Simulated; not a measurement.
## Single-point calculation, with input and output: GdRu$_{2}$ (part 1 of 2)

The run: single-point calculation of GdRu$_{2}$ (6 atoms in the cell). Method and program: DFT PBEsol, scalar-relativistic, plane waves, PAW, spin-polarised.

The structure derives from a Materials Project entry. Figures and captions count atoms from 1; the log counts them from 0 in places.

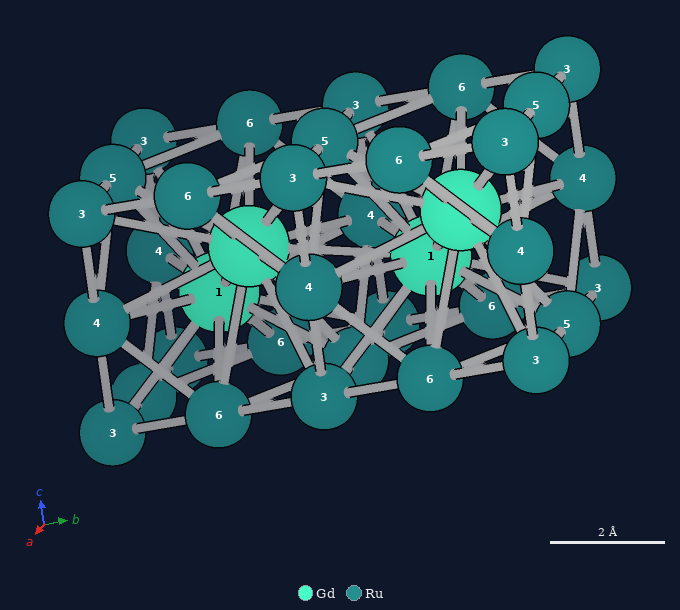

Fig. 1: The input geometry (ball-and-stick view of the cell of the calculation, repeated 1 × 2 × 1, seen slightly off an axis; atoms are numbered from 1 in the order of the input). An atom can appear more than once, as a periodic image.

### The input
```yaml
crystal:
  lattice:
    - [2.6786869, 1.5465406, 4.36319458]
    - [-2.6786869, 1.5465406, 4.36319458]
    - [0.0, -3.0930812, 4.36319458]
  atoms:
    - { symbol: Gd, position: [0.37505074, 0.37505074, 0.37505074], spin: 6.93 }
    - { symbol: Gd, position: [0.62500757, 0.62500757, 0.62500757], spin: 7.02 }
    - { symbol: Ru, position: [0.99999588, 0.99999588, 0.99999588] }
    - { symbol: Ru, position: [4.895e-05, 4.895e-05, 0.50000414] }
    - { symbol: Ru, position: [0.50000414, 4.895e-05, 4.895e-05] }
    - { symbol: Ru, position: [4.895e-05, 0.50000414, 4.895e-05] }
basis:
  ecutwfc: 420
kpoints:
  mp_grid: { grid: [6, 6, 6] }
hamiltonian:
  xc: pbesol
scf:
  occupations: { method: gaussian, width: 0.1 }
  lower_state_search: "off"
output:
  forces: true
  stress: true
  eigenvalues: true
  populations: true
  hubbard: { sites: [{ species: Gd, l: f }] }
magnetization:
  spin_polarized: true
```

Machine: 8 threads of Intel Xeon (Granite Rapids), 32 GiB of memory available, shared host.

Launch command:
```bash
dft run input.yaml --threads 8 --pin off --max-ram 14336MiB --backend cpu --events-out ev --progress --plain --runs-dir out
```

### What the program printed
```
Gd: projections on atomic orbitals take those of the free atom [Kr 4d10] 4f7 5s2 5p6 5d1 6s2, of charge +0.00 (hamiltonian.pseudopotentials.projection_atoms); the dataset's partial waves leave at most 2.5e-4 of an orbital's norm unspanned inside its sphere
Engine: dft, x86_64-unknown-linux-gnu
Pseudopotentials: kind: paw
Pseudopotential: Gd, paw, valence charge 18, recommended cutoff 420 eV (normal), Gd.paw
Pseudopotential: Ru, paw, valence charge 16, recommended cutoff 420 eV (normal), Ru.paw
Functional definition: PBEsol
  exchange = pbesol_x
  correlation = pbesol_c
Crystal: 6 atoms, lattice volume = 108.452 Å³
Basis set: ecut = 420 eV, 2097 PW (Γ), exchange–correlation on 72×72×72 points (8 copies of the dense FFT grid, shifted against one another)
Bands: 69, of which v1, the nominal top of the filled ones, is band 50 counted from 1 (49 counted from 0)
Symmetry: 6 space group operations
Space group: R3m (ITA 160), of the structure as read, at distance tolerance 4.8e-5 Å
Magnetic group: BNS 160.65 (UNI 1295), of the structure as read, at distance tolerance 4.8e-5 Å
k-points: 32 of 216 (time reversal used)
Non-local potential: Gd, projectors of the file, l = 0: 3, l = 1: 2, l = 2: 2, l = 3: 3
Non-local potential: Ru, projectors of the file, l = 0: 3, l = 1: 2, l = 2: 2, l = 3: 1
PAW form: soft (Blöchl's): semilocal exchange-correlation on the pseudo side does not see the compensation charge
PAW frozen core: Gd, regenerated for the run's functional, and the local potential with it (the file was generated under x = pbe(κ = 0.804, μ = 0.2195149727645171), c = pbe(β = 0.06672455060314922))
PAW frozen core: Ru, regenerated for the run's functional, and the local potential with it (the file was generated under x = pbe(κ = 0.804, μ = 0.2195149727645171), c = pbe(β = 0.06672455060314922))
PAW one-centre angular grid: Gd, 590 points (default); XC on 64 Gauss nodes
PAW one-centre angular grid: Ru, 590 points (default); XC on 64 Gauss nodes
Initial density: superposition of atomic densities (chi_scale 0.1, normalization cell, long waves kept (reshape's long-wave potential 0.00 eV rms))
Starting moments: Σ|m| = 13.95 μB on 2 of 6 sites
Initial wavefunctions: pseudopotential atomic-orbital guess
Functional: x = pbesol(κ = 0.804, μ = 0.12345679012345678), c = pbesol(β = 0.046)
SCF iter   1: F=—  HF=-41743.494495 eV  |F-HF|=—  |Δ(HF+E_count)|=         —  Δρ=4.25e-1 (↑2.45e-1 ↓4.25e-1)  dr2=7.76e2  dr2_m=1.49e1  M=6.607 μB ∫|m|=6.612 μB  β_m=0.03  ethr=3.10e-3  ⟨swp⟩=5.8  Hψ=13814  notcnv=0  defer=1
Mixer restart at iter 1: flushing history
preconditioner: auto → Kerker (q_TF=auto, 2.692 Å⁻¹)  [metal: Δε(μ)=0.001 eV  Ē_g=8.224 eV  σ=0.100 eV  W_gap=0.01  n_scr=26 (ndim 8)  ℏωp=28.5 eV  f_vac=0.000  D(μ)=31.25/eV (n_scr^D=700)]
spin=Collinear: Kerker preconditioning applied to the charge; magnetization (m = ρ↑ − ρ↓) channel mixes plain (no charge-response kernel on spin).
SCF iter   2: F=—  HF=-41730.755029 eV  |F-HF|=—  |Δ(HF+E_count)|=    1.27e1  Δρ=2.04e-1 (↑2.04e-1 ↓1.71e-1)  dr2=1.31e2  dr2_m=2.16e1  M=12.783 μB ∫|m|=13.661 μB  β_m=0.78  ethr=3.10e-3  ⟨swp⟩=2.9  Hψ=7843  notcnv=0  defer=485
Mixer restart at iter 2: flushing history
SCF iter   3: F=—  HF=-41721.233273 eV  |F-HF|=—  |Δ(HF+E_count)|=    9.52e0  Δρ=1.46e-1 (↑6.14e-2 ↓1.46e-1)  dr2=1.60e1  dr2_m=8.42e0  M=13.518 μB ∫|m|=14.998 μB  β_m=0.31  ethr=3.10e-3  ⟨swp⟩=3.7  Hψ=9840  notcnv=0  defer=337
Mixer restart at iter 3: flushing history
SCF iter   4: F=—  HF=-41718.985783 eV  |F-HF|=—  |Δ(HF+E_count)|=    2.25e0  Δρ=1.12e-1 (↑5.59e-2 ↓1.12e-1)  dr2=1.02e1  dr2_m=5.52e0  M=13.606 μB ∫|m|=15.119 μB  β_m=0.60  ethr=3.10e-3  ⟨swp⟩=3.0  Hψ=7192  notcnv=0  defer=294
Mixer restart at iter 4: flushing history
SCF iter   5: F=—  HF=-41717.214577 eV  |F-HF|=—  |Δ(HF+E_count)|=    1.77e0  Δρ=5.98e-2 (↑3.16e-2 ↓5.98e-2)  dr2=4.68e0  dr2_m=1.31e0  M=13.488 μB ∫|m|=15.089 μB  β_m=1.00  ethr=3.10e-3  ⟨swp⟩=2.7  Hψ=7259  notcnv=0  defer=300
SCF iter   6: F=—  HF=-41718.334172 eV  |F-HF|=—  |Δ(HF+E_count)|=    1.12e0  Δρ=1.76e-2 (↑9.40e-3 ↓1.76e-2)  dr2=5.77e-1  dr2_m=3.65e-2  M=13.430 μB ∫|m|=15.080 μB  β_m=0.30  ethr=3.10e-3  ⟨swp⟩=2.5  Hψ=7734  notcnv=0  defer=326
Mixer restart at iter 6: flushing history
spin-set hold released at iteration 6 (site moments contracting): the magnetisation degrees of freedom join the quasi-Newton model from the next iteration; the mixer history was flushed
SCF iter   7: F=—  HF=-41720.835178 eV  |F-HF|=—  |Δ(HF+E_count)|=    2.50e0  Δρ=1.07e-2 (↑6.21e-3 ↓1.07e-2)  dr2=2.01e-1  dr2_m=1.54e-2  M=13.405 μB ∫|m|=15.068 μB  β_m=0.65  ethr=5.77e-4  ⟨swp⟩=2.0  Hψ=6771  notcnv=0  defer=333
SCF iter   8: F=—  HF=-41723.334069 eV  |F-HF|=—  |Δ(HF+E_count)|=    2.50e0  Δρ=9.62e-3 (↑9.62e-3 ↓9.54e-3)  dr2=5.32e-1  dr2_m=2.41e-3  M=13.375 μB ∫|m|=15.202 μB  β_m=0.50  ethr=2.01e-4  ⟨swp⟩=3.3  Hψ=10084  notcnv=0  defer=328
SCF iter   9: F=—  HF=-41723.175733 eV  |F-HF|=—  |Δ(HF+E_count)|=   1.58e-1  Δρ=2.59e-3 (↑2.02e-3 ↓2.59e-3)  dr2=2.76e-2  dr2_m=6.74e-4  M=13.363 μB ∫|m|=15.162 μB  β_m=0.75  ethr=2.01e-4  ⟨swp⟩=2.8  Hψ=8870  notcnv=0  defer=324
SCF iter  10: F=—  HF=-41723.168320 eV  |F-HF|=—  |Δ(HF+E_count)|=   7.41e-3  Δρ=1.00e-3 (↑1.00e-3 ↓9.18e-4)  dr2=5.11e-3  dr2_m=1.83e-4  M=13.344 μB ∫|m|=15.163 μB  β_m=0.84  ethr=2.76e-5  ⟨swp⟩=1.7  Hψ=6007  notcnv=0  defer=321
SCF iter  11: F=—  HF=-41723.169880 eV  |F-HF|=—  |Δ(HF+E_count)|=   1.56e-3  Δρ=1.75e-3 (↑1.75e-3 ↓1.59e-3)  dr2=2.36e-2  dr2_m=7.41e-5  M=13.335 μB ∫|m|=15.167 μB  β_m=0.63  ethr=5.11e-6  ⟨swp⟩=2.0  Hψ=7325  notcnv=0  defer=321  recentre
SCF iter  12: F=—  HF=-41723.168380 eV  |F-HF|=—  |Δ(HF+E_count)|=   1.50e-3  Δρ=4.53e-4 (↑2.94e-4 ↓4.53e-4)  dr2=3.93e-4  dr2_m=4.38e-5  M=13.333 μB ∫|m|=15.167 μB  β_m=0.82  ethr=5.11e-6  ⟨swp⟩=2.0  Hψ=5548  notcnv=0  defer=321
SCF iter  13: F=—  HF=-41723.168517 eV  |F-HF|=—  |Δ(HF+E_count)|=   1.37e-4  Δρ=1.11e-4 (↑9.46e-5 ↓1.11e-4)  dr2=3.81e-5  dr2_m=1.73e-6  M=13.327 μB ∫|m|=15.172 μB  β_m=0.71  ethr=3.93e-7  ⟨swp⟩=2.0  Hψ=6767  notcnv=0  defer=321
SCF iter  14: F=—  HF=-41723.168512 eV  |F-HF|=—  |Δ(HF+E_count)|=   5.31e-6  Δρ=5.63e-5 (↑5.62e-5 ↓5.63e-5)  dr2=7.84e-6  dr2_m=1.26e-6  M=13.327 μB ∫|m|=15.173 μB  β_m=0.67  ethr=3.81e-8  ⟨swp⟩=2.0  Hψ=7338  notcnv=0  defer=323
SCF iter  15: F=—  HF=-41723.168512 eV  |F-HF|=—  |Δ(HF+E_count)|=   1.62e-7  Δρ=3.30e-5 (↑2.53e-5 ↓3.30e-5)  dr2=9.36e-7  dr2_m=6.28e-7  M=13.326 μB ∫|m|=15.175 μB  β_m=0.83  ethr=7.84e-9  ⟨swp⟩=2.1  Hψ=6319  notcnv=0  defer=323
SCF iter  16: F=—  HF=-41723.168513 eV  |F-HF|=—  |Δ(HF+E_count)|=   9.27e-7  Δρ=1.46e-5 (↑7.29e-6 ↓1.46e-5)  dr2=1.29e-7  dr2_m=1.12e-7  M=13.325 μB ∫|m|=15.177 μB  β_m=0.92  ethr=9.36e-10  ⟨swp⟩=2.0  Hψ=6639  notcnv=0  defer=323
SCF iter  17: F=—  HF=-41723.168513 eV  |F-HF|=—  |Δ(HF+E_count)|=   9.84e-8  Δρ=8.86e-6 (↑8.86e-6 ↓2.72e-6)  dr2=1.19e-7  dr2_m=2.44e-8  M=13.325 μB ∫|m|=15.178 μB  β_m=0.89  ethr=1.00e-10  ⟨swp⟩=11.6  Hψ=19261  notcnv=0
iter 18 met the thresholds in force, and the SCF goes on: an eigenvalue changes by 0.52 meV, over its tolerance of 0.50 meV (output.eigenvalues, Limitations)
SCF iter  18: F=-41723.168513 eV  HF=-41723.168513 eV  |F-HF|=2.78e-8  |Δ(HF+E_count)|=   4.67e-9  Δρ=5.21e-6 (↑1.73e-6 ↓5.21e-6)  dr2=3.39e-8  dr2_m=9.19e-9  M=13.325 μB ∫|m|=15.178 μB  β_m=0.94  ethr=1.00e-10  ⟨swp⟩=2.8  Hψ=12810  notcnv=0
SCF iter  19: F=-41723.168513 eV  HF=-41723.168513 eV  |F-HF|=6.50e-9  |Δ(HF+E_count)|=   2.92e-9  Δρ=1.55e-6 (↑1.13e-6 ↓1.55e-6)  dr2=7.69e-9  dr2_m=8.39e-10  M=13.325 μB ∫|m|=15.178 μB  ethr=3.39e-11  ⟨swp⟩=2.1  Hψ=12438  notcnv=0
SCF 1 converged in 19 iterations: F = -41723.168513 eV  dr2 = 7.69e-9
  greatest PAW one-centre occupation: 0.999 electrons in one spin orbital (limit 2), on the Ru atom at site 5 (counted from 0), in its partial waves of l = 0
```

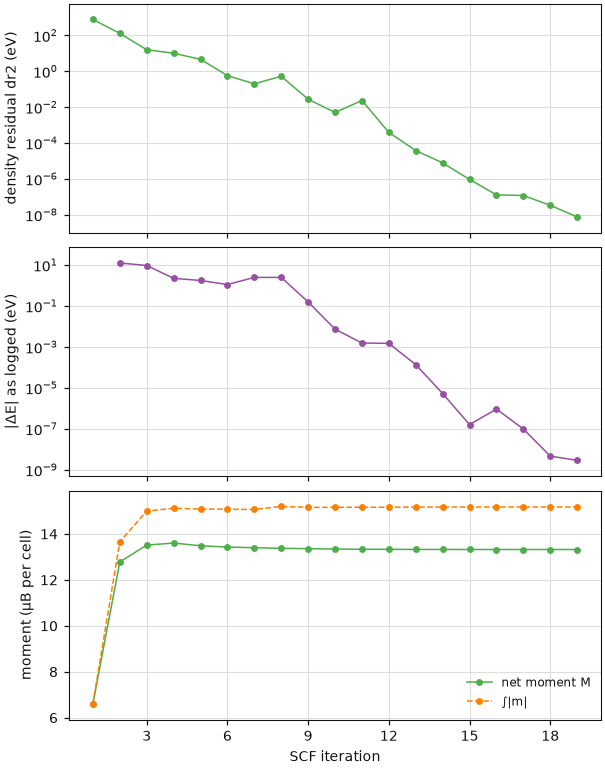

Fig. 2: Convergence of the self-consistent field: density residual dr2, size of the energy change and magnetic moment against the SCF iteration. The residual falls unevenly and jumps up by a factor of two or more 2 times on the way down. The net moment goes from 6.6 to 13.3 μB per cell.

```
SCF converged after 19 iterations
an eigenvalue changed by more than its tolerance at an iteration that met the thresholds in force, so the SCF went on 1 time: the last check found none over its tolerance
Magnetization: 13.3247 μB (56.6624 up, 43.3376 down)
Absolute magnetization: 15.1781 μB (∫|ρ↑−ρ↓|, with the PAW one-centre terms)
Spin contamination: 0.7169 ħ² per cell (⟨S²⟩ above its minimum at these occupations)
Per-site moments (μB) at R_I (Å): [(6.998529962683688, 1.2932426859645574), (6.998571044432549, 1.2933447274311007), (-0.22512822682588388, 1.1029578667206192), (-0.22292058228495742, 1.1029578667206192), (-0.22292058228495867, 1.1029578667206192), (-0.22292058228495928, 1.1029578667206192)]
Free energy (F): -41723.168513 eV
Harris-Foulkes:  -41723.168513 eV  (|F-HF|=6.50e-9)
Internal energy: -41723.141104 eV  (E = F + TS)
E sigma→0 (E₀):  -41723.154809 eV
Entropy (-TS):   -0.027409 eV (-4.568 meV/atom)
Fermi energy:    18.733616 eV
```

Cost: the PBEsol single point behind this (6 atoms in its input) took 6.4 s of wall time on 8 threads of Intel Xeon 6975P-C (Granite Rapids). The machine was shared, and the program was a development build.
